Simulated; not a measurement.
## Single-point calculation of Co

The run: single-point calculation of Co (P6₃/mmc, 4 atoms in the cell). Method and program: DFT PBE, scalar-relativistic, plane waves, PAW, PAW set soft_1, spin-polarised.

The structure derives from a Materials Project entry. Figures and captions count atoms from 1; the log counts them from 0 in places.

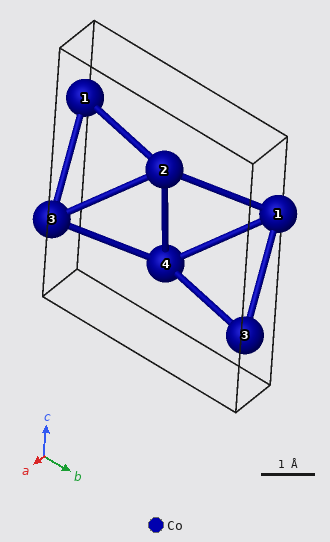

*The structure as given in the input (ball-and-stick view of the cell of the calculation, seen slightly off an axis; atoms are numbered from 1 in the order of the input).*

**Input**
```yaml
crystal:
  lattice:
    - [-2.4932834152, 0.0, 0.0]
    - [0.0, 4.3184935527, 0.0]
    - [1.2466417076, -2.1592467764, -4.0323930211]
  atoms:
    - { symbol: Co, position: [0.3749979385, 0.0416646051, 0.749995877], spin: 1.86 }
    - { symbol: Co, position: [0.8749979385, 0.5416646051, 0.749995877], spin: 1.86 }
    - { symbol: Co, position: [0.6250020615, 0.9583353949, 0.250004123], spin: 1.86 }
    - { symbol: Co, position: [0.1250020615, 0.4583353949, 0.250004123], spin: 1.86 }
basis:
  ecutwfc: 520.0
kpoints:
  mp_grid: { grid: [18, 18, 18] }
hamiltonian:
  xc: pbe
  pseudopotentials: { kind: paw, paw: { folder: soft_1 } }
scf:
  occupations: { method: gaussian, width: 0.15 }
output:
  forces: true
  stress: true
  eigenvalues: true
  populations: true
  write_density: true
  write_potential: true
  elf: true
  volumetric_format: npy
magnetization:
  spin_polarized: true
```

Machine: 4 threads of Arm Neoverse V1, 24 GiB of memory available, shared host.

Launch command:
```bash
dft run input.yaml --threads 4 --pin off --max-ram 8192MiB --backend cpu --events-out ev --progress --plain --runs-dir out
```

**The program's output**
```
Warning: the atoms were moved onto the symmetric positions of the space group found under crystal.symmetry.tolerance 1.0e-5 (fractional; no operation is sought that the atoms, as they stand in a round, miss by more than twice it, and no atom is moved by as much as it), and the run uses the moved positions. Before a round's move an operation carried an atom to 3.33e-5 Å from where it should land, the largest such distance. Atom 0 (counting from 0) moved farthest, by 1.66e-5 Å; the longest move in fractions of the cell, of whichever atom, is 0.50 of the tolerance, in 1 round. To run the atoms as typed, lower crystal.symmetry.tolerance until the operations that they miss are no longer found, or set crystal.symmetry.detect: false (a key that needs symmetry detection or time reversal refuses this as the deck is read). The positions used, in the order of the run's atom list: position: [0.375, 0.04166666660000002, 0.75]; position: [0.875, 0.5416666666000001, 0.75]; position: [0.625, 0.9583333333999999, 0.25]; position: [0.125, 0.4583333334, 0.25]; The lattice was moved too: crystal.lattice keeps the space group found at crystal.symmetry.tolerance 1.0e-5 only nearly: the operation that it misses by the most changes a squared length by the fraction 2.48e-11. The run uses the lattice that is a stretch of the typed one, with no rotation, onto the one that keeps every operation to a double's rounding (on a very oblique basis the stretch itself rounds by more); the deck's lattice vector that moved farthest moved by 2.84e-11 Å. To run the lattice as typed, set crystal.symmetry.detect: false, as for the atoms. crystal.lattice made exact, in Å and degrees: [[-2.4932834152, 0.0, 0.0], [0.0, 4.3184935527, -2.6773810797142376e-11], [1.2466417076, -2.159246776375, -4.032393021086613]]. Pasted over the deck's crystal.lattice, beside positions in fractional coordinates, it runs the same cell (given as lengths and angles, that cell in the form's own orientation, a rigid turn of the misfit's size from the one run here, for which a checkpoint.post_process_only pass over this run's state can be refused: where this run relaxes nothing, give such a pass this deck's own crystal.lattice, as typed; behind a relaxation, as crystal.lattice, the state's own cell, identity.cell in its checkpoint.json), and a matrix so pasted ends this notice, except on a very skew basis of the lattice, where the rounding of the pasted numbers themselves can read as a misfit: the cell is then moved again, and that move is told again. The lattice as run is in this notice's lattice.as_run_ang field (Run.prep()["deck_notices"] in Python, the deck_notice line of an events file, deck_notices of dft run --dry-run=json, or deck_notices in record.json in the deck's checkpoint.write directory).
Engine: dft, aarch64-unknown-linux-gnu
Pseudopotentials: kind: paw
Pseudopotential: Co, paw, valence charge 17, recommended cutoff 420 eV (normal), [file]
Functional definition: PBE
  parameter kappa = 0.804
  parameter beta = 0.06672455060314922
  exchange = pbe_x(kappa = kappa, mu = beta*pi^2/3)
  correlation = pbe_c(beta = beta)
Crystal: 4 atoms, lattice volume = 43.418 Å³
Basis set: ecut = 520 eV, 1167 PW (Γ), exchange–correlation on 40×72×72 points (8 copies of the dense FFT grid, shifted against one another)
Bands: 46, of which v1, the nominal top of the filled ones, is band 34 counted from 1 (33 counted from 0)
Symmetry: 16 space group operations
Space group: P63/mmc (ITA 194), of the structure as read, at distance tolerance 3.5e-5 Å
Magnetic group: BNS 194.263 (UNI 1493), of the structure as read, at distance tolerance 3.5e-5 Å
k-points: 865 of 5832
Non-local potential: Co, projectors of the file, l = 0: 3, l = 1: 2, l = 2: 3, l = 3: 1
PAW form: soft (Blöchl's): semilocal exchange-correlation on the pseudo side does not see the compensation charge
PAW one-centre angular grid: Co, 590 points (default); XC on 64 Gauss nodes
Initial density: superposition of atomic densities (chi_scale 0.1, normalization cell)
Starting moments: Σ|m| = 7.44 μB on 4 of 4 sites
Initial wavefunctions: pseudopotential atomic-orbital guess
Functional: x = pbe(κ = 0.804, μ = 0.2195149727645171), c = pbe(β = 0.06672455060314922)
SCF iter   1: F=—  HF=-20503.348031 eV  |F-HF|=—  |Δ(HF+E_count)|=         —  Δρ=7.61e-2 (↑3.17e-2 ↓7.61e-2)  dr2=3.42e0  dr2_m=2.32e-1  M=6.822 μB ∫|m|=7.112 μB  β_m=0.30  ethr=3.10e-3  ⟨swp⟩=5.4  Hψ=257315  notcnv=0  defer=1077
Mixer restart at iter 1: flushing history
preconditioner: auto → Kerker (q_TF=auto, 2.940 Å⁻¹)  [metal: Δε(μ)=0.001 eV  Ē_g=8.913 eV  σ=0.150 eV  W_gap=0.01  n_scr=20 (ndim 8)  ℏωp=33.8 eV  f_vac=0.000  D(μ)=3.49/eV (n_scr^D=38)]
spin=Collinear: Kerker preconditioning applied to the charge; magnetization (m = ρ↑ − ρ↓) channel mixes plain (no charge-response kernel on spin).
SCF iter   2: F=—  HF=-20501.933092 eV  |F-HF|=—  |Δ(HF+E_count)|=    1.41e0  Δρ=2.69e-2 (↑2.69e-2 ↓2.69e-2)  dr2=1.37e-1  dr2_m=2.25e-1  M=6.874 μB ∫|m|=7.257 μB  β_m=0.33  ethr=3.10e-3  ⟨swp⟩=2.8  Hψ=135224  notcnv=0  defer=7091
SCF iter   3: F=—  HF=-20502.909642 eV  |F-HF|=—  |Δ(HF+E_count)|=   9.77e-1  Δρ=2.73e-2 (↑2.73e-2 ↓1.02e-2)  dr2=1.02e-1  dr2_m=8.60e-2  M=6.765 μB ∫|m|=7.223 μB  β_m=0.66  ethr=2.01e-4  ⟨swp⟩=2.1  Hψ=102505  notcnv=0  defer=7086
SCF iter   4: F=—  HF=-20504.502189 eV  |F-HF|=—  |Δ(HF+E_count)|=    1.59e0  Δρ=1.87e-2 (↑1.87e-2 ↓1.74e-2)  dr2=3.11e-1  dr2_m=2.51e-3  M=6.516 μB ∫|m|=7.114 μB  β_m=0.83  ethr=1.50e-4  ⟨swp⟩=2.6  Hψ=136871  notcnv=0  defer=7111
SCF iter   5: F=—  HF=-20504.662331 eV  |F-HF|=—  |Δ(HF+E_count)|=   1.60e-1  Δρ=3.23e-3 (↑3.23e-3 ↓1.43e-3)  dr2=2.73e-3  dr2_m=1.81e-3  M=6.424 μB ∫|m|=7.071 μB  β_m=0.92  ethr=1.50e-4  ⟨swp⟩=2.1  Hψ=133599  notcnv=0  defer=7125
SCF iter   6: F=—  HF=-20504.663583 eV  |F-HF|=—  |Δ(HF+E_count)|=   1.25e-3  Δρ=8.09e-4 (↑8.09e-4 ↓3.62e-4)  dr2=4.29e-4  dr2_m=5.26e-5  M=6.424 μB ∫|m|=7.084 μB  β_m=0.96  ethr=4.01e-6  ⟨swp⟩=2.5  Hψ=142845  notcnv=0  defer=7093
SCF iter   7: F=—  HF=-20504.663577 eV  |F-HF|=—  |Δ(HF+E_count)|=   5.62e-6  Δρ=1.44e-4 (↑1.44e-4 ↓1.08e-4)  dr2=1.49e-5  dr2_m=1.89e-7  M=6.423 μB ∫|m|=7.088 μB  β_m=0.98  ethr=6.31e-7  ⟨swp⟩=2.0  Hψ=106101  notcnv=0  defer=7093
SCF iter   8: F=—  HF=-20504.663587 eV  |F-HF|=—  |Δ(HF+E_count)|=   9.92e-6  Δρ=4.29e-5 (↑4.29e-5 ↓3.27e-5)  dr2=1.50e-6  dr2_m=1.23e-8  M=6.423 μB ∫|m|=7.089 μB  β_m=0.99  ethr=2.19e-8  ⟨swp⟩=2.3  Hψ=133421  notcnv=0  defer=7093
SCF iter   9: F=—  HF=-20504.663587 eV  |F-HF|=—  |Δ(HF+E_count)|=   9.05e-8  Δρ=7.58e-6 (↑2.49e-6 ↓7.58e-6)  dr2=2.24e-8  dr2_m=4.42e-9  M=6.423 μB ∫|m|=7.089 μB  β_m=0.99  ethr=2.20e-9  ⟨swp⟩=2.0  Hψ=117787  notcnv=0  defer=7093
SCF iter  10: F=-20504.663587 eV  HF=-20504.663587 eV  |F-HF|=3.21e-9  |Δ(HF+E_count)|=   7.96e-9  Δρ=3.10e-6 (↑1.51e-6 ↓3.10e-6)  dr2=5.63e-9  dr2_m=3.15e-10  M=6.423 μB ∫|m|=7.089 μB  ethr=3.29e-11  ⟨swp⟩=10.5  Hψ=531943  notcnv=0
SCF 1 converged in 10 iterations: F = -20504.663587 eV  dr2 = 5.63e-9
  greatest PAW one-centre occupation: 1.001 electrons in one spin orbital (limit 2), on the Co atom at site 3 (counted from 0), in its partial waves of l = 1
```

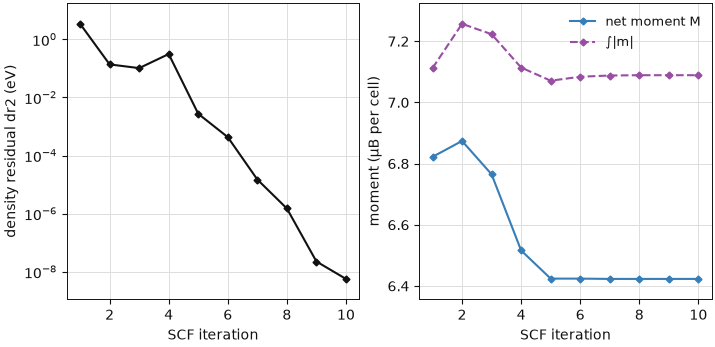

*Convergence of the self-consistent field: density residual dr2 and magnetic moment against the SCF iteration.*

The residual comes down, with one marked jump up, by a factor of about 3, at step 4. The net moment goes from 6.8 to 6.4 μB per cell.

```
SCF converged after 10 iterations
Magnetization: 6.4234 μB (37.2117 up, 30.7883 down)
Absolute magnetization: 7.0966 μB (∫|ρ↑−ρ↓|, with the PAW one-centre terms)
Spin contamination: 0.1138 ħ² per cell (⟨S²⟩ above its minimum at these occupations)
Per-site moments (μB) at R_I (Å): [(1.6823831189464764, 1.0219018304225036), (1.6823831189464762, 1.0219018304225036), (1.6823831189464773, 1.0219018304225036), (1.6823831189464773, 1.0219018304225036)]
Free energy (F): -20504.663587 eV
Harris-Foulkes:  -20504.663587 eV  (|F-HF|=3.21e-9)
Internal energy: -20504.624756 eV  (E = F + TS)
E sigma→0 (E₀):  -20504.644171 eV
Entropy (-TS):   -0.038831 eV (-9.708 meV/atom)
Fermi energy:    18.685478 eV
--- Per-component energies (eV) ---
  E_band       = -976.228197
  E_kinetic    = 1166.894065
  E_local      = -10607.115716  (includes V_loc(G=0)·N_el)
  E_nonlocal   = 1738.730375
  E_hartree    = 4709.199259
  E_xc         = -368.991338
  E_vxc        = -474.938550  (∫ρ·V_xc dr)
  E_paw        = -6286.780645  (= ΣΔE_a)
  E_vpaw       = -2218.186379  (= ΣTr[D̂ρ^β])
  E_aug_tail   = -0.000283  (compensation charges beyond the density's cutoff)
  E_ewald      = -10856.560473
  E_smearing   = -0.038831  (= −TS)
  E_closure    = -0.000000  (closes the sum)
  Σ components = -20504.663587   (vs F -20504.663587, Δ=0.00e0)
--- Forces (eV/Å), atoms counted from 1 ---
  atom   1  Co     0.00000000     0.00115656    -0.00000000
  atom   2  Co     0.00000000     0.00115656    -0.00000000
  atom   3  Co    -0.00000000    -0.00115656     0.00000000
  atom   4  Co    -0.00000000    -0.00115656     0.00000000
  max |Σ_I F_I| component: 0.00e0 eV/Å
--- Stress (GPa, compression-positive) ---
       -0.205654       0.000000      -0.000000
        0.000000      -0.015043       0.000000
       -0.000000       0.000000       0.036066
  P = ⅓ Tr σ = -0.0615 GPa (-0.615 kbar)
--- Band table (eV; the first three rows and the last of 1730) ---
  k-point 0 ↑: bands = ["-77.3785", "-77.3216", "-77.3153", "-77.3153", "-40.7778", "-40.7548", "-40.7548", "-40.5360", "-40.5360", "-40.5310", "-40.5310", "-40.4975", "-40.4974", "-40.4497", "-40.4497", "-40.4496", "9.6721", "13.5059", "13.6661", "13.6661", "14.9119", "14.9119", "16.0648", "16.0847", "16.0857", "16.3999", "16.4010", "16.7475", "16.7481", "16.8804", "16.8804", "17.6148", "17.6148", "17.8587", "17.8594", "18.0864", "18.0864", "18.5175", "20.2148", "20.2148", "24.9831", "25.8819", "25.8819", "36.8962", "36.8962", "38.0609"]
  k-point 1 ↑: bands = ["-77.3780", "-77.3220", "-77.3169", "-77.3137", "-40.7753", "-40.7591", "-40.7483", "-40.5454", "-40.5377", "-40.5288", "-40.5243", "-40.4971", "-40.4970", "-40.4522", "-40.4501", "-40.4500", "9.7034", "13.4999", "13.5912", "13.7577", "14.8441", "14.9770", "16.0565", "16.0748", "16.0758", "16.3910", "16.3921", "16.7015", "16.7687", "16.7693", "17.0653", "17.3179", "17.8573", "17.8580", "17.8905", "18.0762", "18.0967", "18.3817", "19.8653", "20.5721", "25.1801", "25.9240", "25.9359", "36.2325", "37.6069", "37.7200"]
  k-point 2 ↑: bands = ["-77.3768", "-77.3233", "-77.3185", "-77.3121", "-40.7680", "-40.7611", "-40.7400", "-40.5567", "-40.5441", "-40.5240", "-40.5178", "-40.4960", "-40.4959", "-40.4597", "-40.4512", "-40.4511", "9.7968", "13.4793", "13.5403", "13.8531", "14.7967", "15.0177", "16.0322", "16.0497", "16.0507", "16.3654", "16.3664", "16.5334", "16.8270", "16.8277", "17.0381", "17.2510", "17.8524", "17.8531", "18.0231", "18.0664", "18.0838", "18.1066", "19.5779", "20.9075", "25.7248", "26.0588", "26.0896", "35.6222", "36.9361", "37.2939"]
  k-point 864 ↓: bands = ["-75.2576", "-75.2564", "-75.2436", "-75.2424", "-38.7671", "-38.7623", "-38.7256", "-38.7141", "-38.5858", "-38.5704", "-38.5515", "-38.5463", "-38.5024", "-38.5014", "-38.4926", "-38.4875", "14.5134", "14.5387", "15.0447", "15.0911", "15.9951", "16.1121", "16.1733", "16.1852", "17.8043", "17.9302", "18.0085", "18.0364", "18.7321", "19.1178", "19.4600", "19.6323", "19.9491", "19.9538", "20.0363", "20.0444", "20.3959", "20.6779", "22.2894", "22.5328", "27.3352", "27.4746", "27.6369", "27.8389", "34.3494", "34.3539"]
--- Löwdin populations: 4 sites ---
  site symbol       q [e]    m [muB]
     0     Co     16.7797     1.6720
     1     Co     16.7797     1.6720
     2     Co     16.7797     1.6720
     3     Co     16.7797     1.6720
  spilling = 0.012961 (of n_electrons = 68.000000)
```

**File populations.tsv**
```
# site	symbol	l	j	q_up	q_dn
# orbitals = lowdin
# n_electrons = 68.000000
# spilling = 0.012961
0	Co	0_3S	-	0.998928	0.999044
0	Co	0_4S	-	0.458227	0.499560
0	Co	1_3P	-	2.998471	2.998464
0	Co	2_3D	-	4.770209	3.056756
1	Co	0_3S	-	0.998928	0.999044
1	Co	0_4S	-	0.458227	0.499560
1	Co	1_3P	-	2.998471	2.998464
1	Co	2_3D	-	4.770209	3.056756
2	Co	0_3S	-	0.998928	0.999044
2	Co	0_4S	-	0.458227	0.499560
2	Co	1_3P	-	2.998471	2.998464
2	Co	2_3D	-	4.770209	3.056756
3	Co	0_3S	-	0.998928	0.999044
3	Co	0_4S	-	0.458227	0.499560
3	Co	1_3P	-	2.998471	2.998464
3	Co	2_3D	-	4.770209	3.056756
```

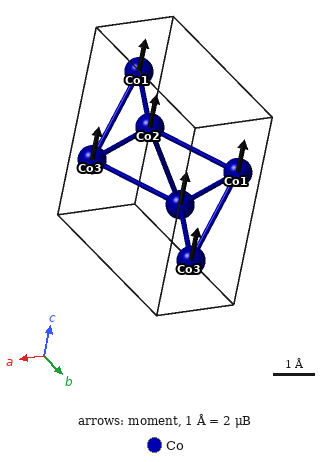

*Magnetic moments of the sites as black arrows (ball-and-stick view of the cell of the calculation, seen at an oblique angle; atoms are numbered from 1 in the order of the input); small moments hardly show. The run is collinear, so the axis drawn is arbitrary.*

Site moments: all 4 Co atoms (1.68 μB). They are counted near the atoms and needn't add up to the moment of the cell.

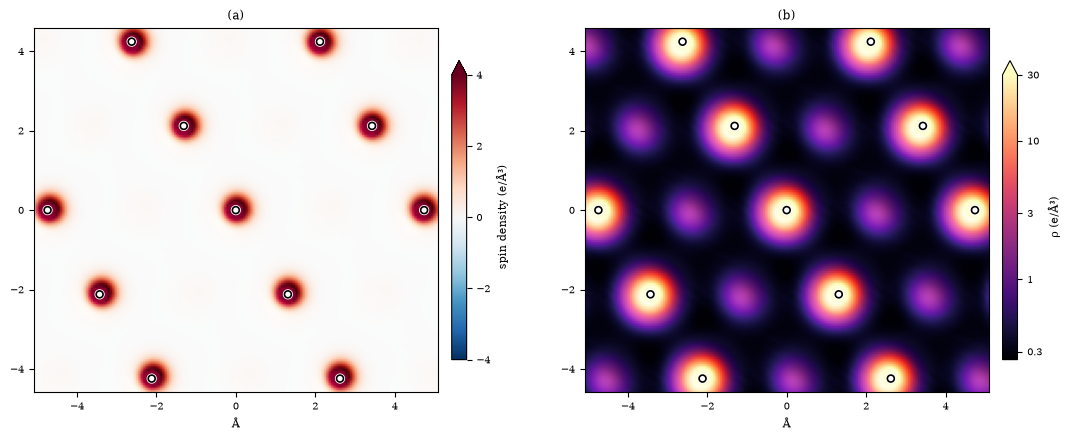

*(a) spin density (up minus down); (b) valence pseudo-density on the (11̄0) plane of the calculation cell. Circles mark the nuclei in the plane (Co).*

Co–Co (2.49 Å): ρ at the midpoint is about 0.34 e/Å³. Away from the nuclei the density in this plane falls to 0.26 e/Å³ at its lowest. The cell of the calculation (4 atoms) carries 6.4 μB net. The fields are those of the smooth PAW valence density.

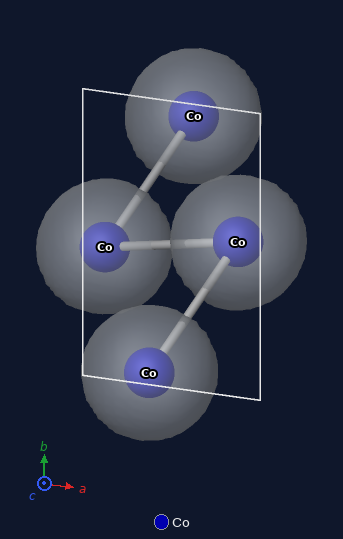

*Isosurface of the valence pseudo-density at 0.6 e/Å³ (grey), seen along the c axis. Sticks mark near contacts. The outline is the calculation cell.*

At this value the density breaks into separate islands; it holds about 85 % of the electrons treated as valence (semicore included). It is pinched off along the Co–Co (2.48 Å) contacts. On the grid the lowest density along these lines, outside the cores, is 0.35 e/Å³ (Co–Co, 2.48 Å).

**Key numbers**

| quantity | value |
| --- | --- |
| outcome | converged |
| space group (tolerance 0.01 Å) | P6₃/mmc (194) |
| electrons treated | 68 |
| free energy | −20504.6636 eV |
| Fermi energy | 18.685 eV |
| gap on the k-point mesh | none (metallic) |
| net moment of the cell | 6.42 μB |
| integrated absolute moment | 7.10 μB |
| pressure | −0.06 GPa |
| largest force (length of the vector) | 0.001 eV/Å |
| wall time | 2 min (CPU time 7.8 min) |
| peak memory | 3 GiB |

**Notes**

The electronic state found may not be the lowest one. The program warns: the structure was made exactly symmetric.
